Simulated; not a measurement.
## Hf15FeO32 (charge +1): single-point calculation (part 1 of 2)

System: Hf15FeO32 (defect cell, 48 atoms in the cell, total charge +1).
Method: DFT, PBEsol, plane waves, PAW, spin-polarised.

The structure derives from a Materials Project entry.

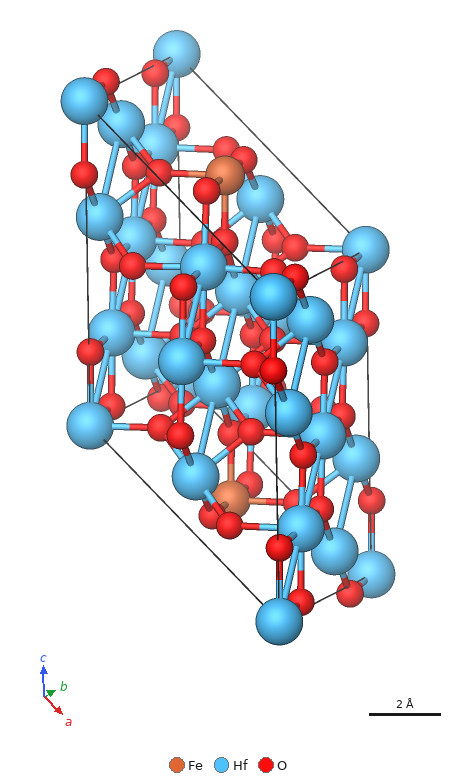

Fig. 1: The structure (ball-and-stick view of the cell of the calculation, seen slightly off an axis). An atom can appear more than once, as a periodic image.

### Input
```yaml
crystal:
  lattice:
    - [4.8301248088, 4.8301248088, -6.4194329124]
    - [-4.8301248088, 4.8301248088, 6.4194329124]
    - [4.8301248088, -4.8301248088, 6.4194329124]
  atoms:
    - { symbol: Fe, position: [0.5, 0.5, 0.0], spin: 4.0 }
    - { symbol: Hf, position: [0.5, 0.7462666009, 0.2462666009] }
    - { symbol: Hf, position: [0.5, 0.0, 0.5] }
    - { symbol: Hf, position: [0.5, 0.2537333991, 0.7537333991] }
    - { symbol: Hf, position: [0.0, 0.0, 0.0] }
    - { symbol: Hf, position: [0.0, 0.25, 0.25] }
    - { symbol: Hf, position: [0.0, 0.5, 0.5] }
    - { symbol: Hf, position: [0.0, 0.75, 0.75] }
    - { symbol: Hf, position: [0.5, 0.3729033664, 0.3746850345] }
    - { symbol: Hf, position: [0.5, 0.6270966336, 0.6253149655] }
    - { symbol: Hf, position: [0.5, 0.8746850345, 0.8729033664] }
    - { symbol: Hf, position: [0.5, 0.1253149655, 0.1270966336] }
    - { symbol: Hf, position: [-0.0065608561, 0.8716219201, 0.3716219201] }
    - { symbol: Hf, position: [0.0065608561, 0.1283780799, 0.6283780799] }
    - { symbol: Hf, position: [0.0065608561, 0.3781827762, 0.8781827762] }
    - { symbol: Hf, position: [-0.0065608561, 0.6218172238, 0.1218172238] }
    - { symbol: O, position: [0.5, 0.518411064, 0.2021440188] }
    - { symbol: O, position: [0.5, 0.7758483533, 0.4695325357] }
    - { symbol: O, position: [0.5, 0.0304674643, 0.7241516467] }
    - { symbol: O, position: [0.5, 0.2978559812, 0.981588936] }
    - { symbol: O, position: [0.9955036763, 0.0251983245, 0.2205200098] }
    - { symbol: O, position: [1.0044963237, 0.2794799902, 0.4748016755] }
    - { symbol: O, position: [1.0044963237, 0.5296946481, 0.7250163335] }
    - { symbol: O, position: [0.9955036763, 0.7749836665, 0.9703053519] }
    - { symbol: O, position: [0.3053328449, 0.1492257141, 0.1561071308] }
    - { symbol: O, position: [0.3070511914, 0.4035255957, 0.4035255957] }
    - { symbol: O, position: [0.3053328449, 0.6561071308, 0.6492257141] }
    - { symbol: O, position: [0.3070511914, 0.9035255957, 0.9035255957] }
    - { symbol: O, position: [0.78354893, 0.641774465, 0.141774465] }
    - { symbol: O, position: [0.804118697, 0.903586087, 0.403586087] }
    - { symbol: O, position: [0.8108255867, 0.1554127933, 0.6554127933] }
    - { symbol: O, position: [0.804118697, 0.40053261, 0.90053261] }
    - { symbol: O, position: [0.6946671551, 0.3438928692, 0.3507742859] }
    - { symbol: O, position: [0.6929488086, 0.5964744043, 0.5964744043] }
    - { symbol: O, position: [0.6946671551, 0.8507742859, 0.8438928692] }
    - { symbol: O, position: [0.6929488086, 0.0964744043, 0.0964744043] }
    - { symbol: O, position: [0.1891744133, 0.8445872067, 0.3445872067] }
    - { symbol: O, position: [0.195881303, 0.096413913, 0.596413913] }
    - { symbol: O, position: [0.21645107, 0.358225535, 0.858225535] }
    - { symbol: O, position: [0.195881303, 0.59946739, 0.09946739] }
    - { symbol: O, position: [0.5, 0.2241516467, 0.5304674643] }
    - { symbol: O, position: [0.5, 0.481588936, 0.7978559812] }
    - { symbol: O, position: [0.5, 0.7021440188, 0.018411064] }
    - { symbol: O, position: [0.5, 0.9695325357, 0.2758483533] }
    - { symbol: O, position: [0.9955036763, 0.7205200098, 0.5251983245] }
    - { symbol: O, position: [1.0044963237, 0.9748016755, 0.7794799902] }
    - { symbol: O, position: [1.0044963237, 0.2250163335, 0.0296946481] }
    - { symbol: O, position: [0.9955036763, 0.4703053519, 0.2749836665] }
  host:
    lattice:
      - [4.8301248088, 0.0, 0.0]
      - [0.0, 4.8301248088, 0.0]
      - [0.0, 0.0, 3.2097164562]
    atoms:
      - { symbol: Hf, position: [0.0, 0.0, 0.0] }
      - { symbol: Hf, position: [0.5, 0.5, 0.5] }
      - { symbol: O, position: [0.1949699035, 0.8050300965, 0.5] }
      - { symbol: O, position: [0.3050300965, 0.3050300965, 0.0] }
      - { symbol: O, position: [0.6949699035, 0.6949699035, 0.0] }
      - { symbol: O, position: [0.8050300965, 0.1949699035, 0.5] }
total_charge: 1
basis:
  ecutwfc: 420
  xc_grid: 2
kpoints:
  mp_grid: { grid: [2, 2, 2], shift: [0.5, 0.5, 0.5] }
hamiltonian:
  xc: pbesol
scf:
  occupations: { method: fermi_dirac, width: 0.3 }
output:
  forces: true
  eigenvalues: true
magnetization:
  spin_polarized: true
```

Hardware: 4 threads of AMD EPYC (Zen 3), 189 GiB of memory available, shared host.

Command:
```bash
dft run input.yaml --threads 4 --pin off --max-ram 10240MiB --backend cpu --events-out ev --progress --plain --runs-dir out
```

### Output
```
band count auto-derived: 383 (N_el = 597.0; filled up to band 299; 361 by the electrons, moments and atoms)
Engine: dft, x86_64-unknown-linux-gnu
Pseudopotentials: kind: paw
Pseudopotential: Fe, paw, valence charge 16, recommended cutoff 420 eV (normal), Fe.paw
Pseudopotential: Hf, paw, valence charge 26, recommended cutoff 420 eV (normal), Hf.paw
Pseudopotential: O, paw, valence charge 6, recommended cutoff 420 eV (normal), O.paw
Functional definition: PBEsol
  exchange = pbesol_x
  correlation = pbesol_c
Crystal: 48 atoms, lattice volume = 599.064 Å³
Basis set: ecut = 420 eV, 11689 PW (Γ), exchange–correlation on 128×128×128 points (8 copies of the dense FFT grid, shifted against one another)
Bands: 383, of which v1, the nominal top of the filled ones, is band 299 counted from 1 (298 counted from 0)
Symmetry: 8 space group operations
Space group: Fmmm (ITA 69), of the structure as read, at distance tolerance 8.4e-5 Å
Magnetic group: BNS 69.521 (UNI 619), of the structure as read, at distance tolerance 8.4e-5 Å
k-points: 3 of 8
Non-local potential: Fe, projectors of the file, l = 0: 3, l = 1: 2, l = 2: 3, l = 3: 1
Non-local potential: Hf, projectors of the file, l = 0: 3, l = 1: 2, l = 2: 2, l = 3: 3
Non-local potential: O, projectors of the file, l = 0: 2, l = 1: 2, l = 2: 1
PAW form: soft (Blöchl's): semilocal exchange-correlation on the pseudo side does not see the compensation charge
PAW frozen core: Fe, regenerated for the run's functional, and the local potential with it (the file was generated under x = pbe(κ = 0.804, μ = 0.2195149727645171), c = pbe(β = 0.06672455060314922))
PAW frozen core: Hf, regenerated for the run's functional, and the local potential with it (the file was generated under x = pbe(κ = 0.804, μ = 0.2195149727645171), c = pbe(β = 0.06672455060314922))
PAW frozen core: O, regenerated for the run's functional, and the local potential with it (the file was generated under x = pbe(κ = 0.804, μ = 0.2195149727645171), c = pbe(β = 0.06672455060314922))
PAW one-centre angular grid: Fe, 590 points (default); XC on 64 Gauss nodes
PAW one-centre angular grid: Hf, 590 points (default); XC on 64 Gauss nodes
PAW one-centre angular grid: O, 110 points (default); XC on 64 Gauss nodes
Initial density: superposition of atomic densities (chi_scale 0.1, normalization cell, long waves kept (reshape's long-wave potential 0.33 eV rms))
Starting moments: Σ|m| = 4 μB on 1 of 48 sites
Initial wavefunctions: pseudopotential atomic-orbital guess
Functional: x = pbesol(κ = 0.804, μ = 0.12345679012345678), c = pbesol(β = 0.046)
SCF iter   1: F=—  HF=-256481.530908 eV  |F-HF|=—  |Δ(HF+E_count)|=         —  Δρ=6.63e-2 (↑6.63e-2 ↓5.18e-2)  dr2=1.11e2  dr2_m=1.84e0  M=2.734 μB ∫|m|=3.132 μB  β_m=0.30  ethr=3.10e-3  ⟨swp⟩=5.0  Hψ=7136  notcnv=0
Mixer restart at iter 1: flushing history
preconditioner: auto → Resta (q_TF=auto, 2.727 Å⁻¹)  ε∞=4.4  [insulator: Δε(μ)=0.885 eV  Ē_g=19.462 eV  σ=0.300 eV  W_gap=0.63  n_scr=196 (ndim 8)  ℏωp=35.9 eV  f_vac=0.007  D(μ)=4.35/eV (n_scr^D=14)  ε∞_Penn≈4.4]
spin=Collinear: Resta preconditioning applied to the charge; magnetization (m = ρ↑ − ρ↓) channel mixes plain (no charge-response kernel on spin).
SCF iter   2: F=—  HF=-256464.184110 eV  |F-HF|=—  |Δ(HF+E_count)|=    1.73e1  Δρ=3.04e-2 (↑3.04e-2 ↓2.78e-2)  dr2=2.03e1  dr2_m=4.77e-1  M=2.871 μB ∫|m|=3.223 μB  β_m=0.38  ethr=3.10e-3  ⟨swp⟩=2.3  Hψ=4949  notcnv=0
SCF iter   3: F=—  HF=-256459.104539 eV  |F-HF|=—  |Δ(HF+E_count)|=    5.08e0  Δρ=1.80e-2 (↑1.75e-2 ↓1.80e-2)  dr2=6.55e0  dr2_m=4.00e-1  M=2.721 μB ∫|m|=3.043 μB  β_m=0.55  ethr=3.10e-3  ⟨swp⟩=2.0  Hψ=3048  notcnv=0  defer=36
SCF iter   4: F=—  HF=-256457.616035 eV  |F-HF|=—  |Δ(HF+E_count)|=    1.49e0  Δρ=7.69e-3 (↑7.69e-3 ↓6.75e-3)  dr2=5.86e-1  dr2_m=1.45e-1  M=2.500 μB ∫|m|=2.756 μB  β_m=0.66  ethr=1.10e-3  ⟨swp⟩=2.0  Hψ=4712  notcnv=0  defer=58
SCF iter   5: F=—  HF=-256457.681346 eV  |F-HF|=—  |Δ(HF+E_count)|=   6.53e-2  Δρ=7.03e-3 (↑3.32e-3 ↓7.03e-3)  dr2=5.37e-1  dr2_m=5.15e-2  M=2.416 μB ∫|m|=2.661 μB  β_m=0.72  ethr=9.81e-5  ⟨swp⟩=2.0  Hψ=4310  notcnv=0  defer=58
SCF iter   6: F=—  HF=-256457.640169 eV  |F-HF|=—  |Δ(HF+E_count)|=   4.12e-2  Δρ=5.71e-3 (↑2.13e-3 ↓5.71e-3)  dr2=3.27e-1  dr2_m=2.55e-2  M=2.521 μB ∫|m|=2.747 μB  β_m=0.56  ethr=8.99e-5  ⟨swp⟩=2.0  Hψ=4264  notcnv=0  defer=58
SCF iter   7: F=—  HF=-256457.644592 eV  |F-HF|=—  |Δ(HF+E_count)|=   4.42e-3  Δρ=2.65e-3 (↑7.51e-4 ↓2.65e-3)  dr2=5.97e-2  dr2_m=7.50e-3  M=2.492 μB ∫|m|=2.721 μB  β_m=0.78  ethr=5.48e-5  ⟨swp⟩=2.0  Hψ=4117  notcnv=0  defer=58
SCF iter   8: F=—  HF=-256457.655366 eV  |F-HF|=—  |Δ(HF+E_count)|=   1.08e-2  Δρ=7.43e-4 (↑3.50e-4 ↓7.43e-4)  dr2=6.40e-3  dr2_m=3.28e-4  M=2.488 μB ∫|m|=2.721 μB  β_m=0.80  ethr=1.00e-5  ⟨swp⟩=2.0  Hψ=4217  notcnv=0  defer=58
SCF iter   9: F=—  HF=-256457.656083 eV  |F-HF|=—  |Δ(HF+E_count)|=   7.17e-4  Δρ=5.57e-4 (↑2.93e-4 ↓5.57e-4)  dr2=3.91e-3  dr2_m=1.56e-4  M=2.482 μB ∫|m|=2.716 μB  β_m=0.65  ethr=1.07e-6  ⟨swp⟩=2.0  Hψ=4226  notcnv=0  defer=58
SCF iter  10: F=—  HF=-256457.656050 eV  |F-HF|=—  |Δ(HF+E_count)|=   3.31e-5  Δρ=2.93e-4 (↑1.00e-4 ↓2.93e-4)  dr2=9.65e-4  dr2_m=6.17e-5  M=2.482 μB ∫|m|=2.716 μB  β_m=0.68  ethr=6.55e-7  ⟨swp⟩=2.0  Hψ=3423  notcnv=0  defer=58
SCF iter  11: F=—  HF=-256457.656029 eV  |F-HF|=—  |Δ(HF+E_count)|=   2.16e-5  Δρ=1.08e-4 (↑5.04e-5 ↓1.08e-4)  dr2=1.35e-4  dr2_m=7.16e-6  M=2.483 μB ∫|m|=2.717 μB  β_m=0.68  ethr=1.62e-7  ⟨swp⟩=2.0  Hψ=3760  notcnv=0  defer=58
SCF iter  12: F=—  HF=-256457.656035 eV  |F-HF|=—  |Δ(HF+E_count)|=   6.07e-6  Δρ=4.18e-5 (↑1.00e-5 ↓4.18e-5)  dr2=1.25e-5  dr2_m=2.65e-6  M=2.485 μB ∫|m|=2.718 μB  β_m=0.68  ethr=2.26e-8  ⟨swp⟩=2.0  Hψ=4168  notcnv=0  defer=58
SCF iter  13: F=—  HF=-256457.656070 eV  |F-HF|=—  |Δ(HF+E_count)|=   3.55e-5  Δρ=1.01e-5 (↑7.85e-6 ↓1.01e-5)  dr2=1.72e-6  dr2_m=1.23e-8  M=2.485 μB ∫|m|=2.718 μB  β_m=0.61  ethr=2.09e-9  ⟨swp⟩=2.0  Hψ=4062  notcnv=0  defer=58
SCF iter  14: F=—  HF=-256457.656070 eV  |F-HF|=—  |Δ(HF+E_count)|=   5.38e-8  Δρ=4.13e-6 (↑3.31e-6 ↓4.13e-6)  dr2=2.28e-7  dr2_m=1.57e-8  M=2.485 μB ∫|m|=2.718 μB  β_m=0.70  ethr=2.89e-10  ⟨swp⟩=2.0  Hψ=4056  notcnv=0  defer=58
SCF iter  15: F=—  HF=-256457.656070 eV  |F-HF|=—  |Δ(HF+E_count)|=   1.23e-7  Δρ=2.93e-6 (↑1.58e-6 ↓2.93e-6)  dr2=1.01e-7  dr2_m=9.43e-9  M=2.485 μB ∫|m|=2.718 μB  β_m=0.71  ethr=3.82e-11  ⟨swp⟩=2.0  Hψ=4110  notcnv=0  defer=58
SCF iter  16: F=—  HF=-256457.656070 eV  |F-HF|=—  |Δ(HF+E_count)|=   1.79e-8  Δρ=1.24e-6 (↑1.24e-6 ↓1.20e-6)  dr2=2.86e-8  dr2_m=2.03e-10  M=2.485 μB ∫|m|=2.718 μB  β_m=0.61  ethr=1.68e-11  ⟨swp⟩=2.0  Hψ=4110  notcnv=0  defer=58
SCF iter  17: F=-256457.656070 eV  HF=-256457.656070 eV  |F-HF|=2.24e-8  |Δ(HF+E_count)|=   2.42e-9  Δρ=1.33e-6 (↑6.44e-7 ↓1.33e-6)  dr2=2.59e-8  dr2_m=8.75e-10  M=2.485 μB ∫|m|=2.718 μB  ethr=4.79e-12  ⟨swp⟩=9.0  Hψ=8585  notcnv=0
SCF 1 converged in 17 iterations: F = -256457.656070 eV  dr2 = 2.59e-8
  greatest PAW one-centre occupation: 1.001 electrons in one spin orbital (limit 2), on the Fe atom at site 0 (counted from 0), in its partial waves of l = 0
```

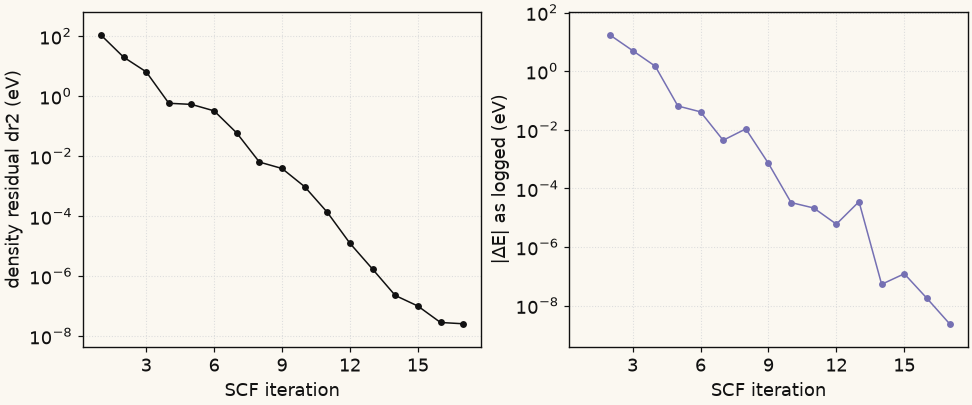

Fig. 2: Convergence of the self-consistent field: density residual dr2 and size of the energy change against the SCF iteration. The residual falls at every step.

```
SCF converged after 17 iterations
Magnetization: 2.4847 μB (299.7423 up, 297.2577 down)
Absolute magnetization: 2.7335 μB (∫|ρ↑−ρ↓|, with the PAW one-centre terms)
Spin contamination: 0.0952 ħ² per cell (⟨S²⟩ above its minimum at these occupations)
Per-site moments (μB) at R_I (Å): [(1.9205254046442777, 0.780458812628474), (0.002376740063190487, 0.8573729870897456), (4.185996389679244e-5, 0.8674292105761966), (0.002376740063190535, 0.8573729870897453), (0.00010711078932496719, 0.860559883198646), (0.00028658207353747517, 0.8605550296612604), (0.00010711078932506253, 0.8605598831986454), (0.0002865820735374423, 0.8605550296612596), (0.0005695282657640865, 0.8549340834231743), (0.0005695282657640497, 0.8549340834231747), (0.00056952826576413, 0.8549340834231745), (0.0005695282657640854, 0.8549340834231743), (0.0007751187882464378, 0.8569036632787496), (0.0007751187882464039, 0.8569036632787499), (0.0007751187882464879, 0.8569036632787504), (0.00077511878824647, 0.8569036632787502), (0.04865914707011435, 0.7804588126284744), (0.0015773300257218479, 0.858292855996388), (0.001577330025721719, 0.8582928559963886), (0.0486591470701144, 0.7804588126284744), (0.002136174235741726, 0.8585175265303739), (0.0021361742357418603, 0.8585175265303743), (0.0021361742357414865, 0.8585175265303735), (0.002136174235741662, 0.8585175265303739), (0.002822380917027512, 0.8549340834231743), (-1.6089477699763946e-5, 0.8615990484532797), (0.0028223809170272664, 0.8549340834231745), (-1.6089477699824614e-5, 0.8615990484532797), (0.01910303756975371, 0.7989605142648251), (0.003120668216565789, 0.8569036632787496), (-0.0017737686878589044, 0.8612469710810791), (0.0031206682165660768, 0.8569036632787502), (0.0028223809170272673, 0.8549340834231747), (-1.6089477700081966e-5, 0.8615990484532798), (0.002822380917027349, 0.8549340834231747), (-1.6089477699991378e-5, 0.8615990484532798), (-0.0017737686878591253, 0.8612469710810793), (0.0031206682165655928, 0.8569036632787499), (0.019103037569753553, 0.7989605142648251), (0.0031206682165656175, 0.8569036632787504), (0.001577330025721654, 0.8582928559963882), (0.04865914707011397, 0.780458812628474), (0.048659147070114206, 0.7804588126284742), (0.0015773300257215567, 0.8582928559963882), (0.002136174235741622, 0.8585175265303737), (0.0021361742357415654, 0.8585175265303737), (0.0021361742357415233, 0.8585175265303745), (0.00213617423574146, 0.8585175265303739)]
Free energy (F): -256457.656070 eV
Harris-Foulkes:  -256457.656070 eV  (|F-HF|=2.24e-8)
Internal energy: -256456.279809 eV  (E = F + TS)
E sigma→0 (E₀):  -256456.967940 eV
Entropy (-TS):   -1.376261 eV (-28.672 meV/atom)
Fermi energy:    12.617640 eV
--- Per-component energies (eV) ---
  E_band       = -1482.336780
  E_kinetic    = 12200.840360
  E_local      = -101448.878839  (includes V_loc(G=0)·N_el)
  E_nonlocal   = -16799.930480
  E_hartree    = 45879.913763
  E_xc         = -6884.287977
  E_vxc        = -7093.920309  (∫ρ·V_xc dr)
  E_paw        = -108303.044236  (= ΣΔE_a)
  E_vpaw       = 19899.647514  (= ΣTr[D̂ρ^β])
  E_aug_tail   = 0.080144  (compensation charges beyond the density's cutoff)
  E_ewald      = -81121.047331
  E_core_change = 20.074788  (= ΣΔE_core)
  E_smearing   = -1.376261  (= −TS)
  E_closure    = -0.000000  (closes the sum)
  E_deformation_potential = 21.099228  (in the stress; not in F)
  Σ components = -256457.656070   (vs F -256457.656070, Δ=0.00e0)
```

The run behind this (48 atoms in its input) took 4.2 min (wall time) on 4 threads of AMD EPYC (Zen 3). The machine was shared with other jobs. The program was a development build.
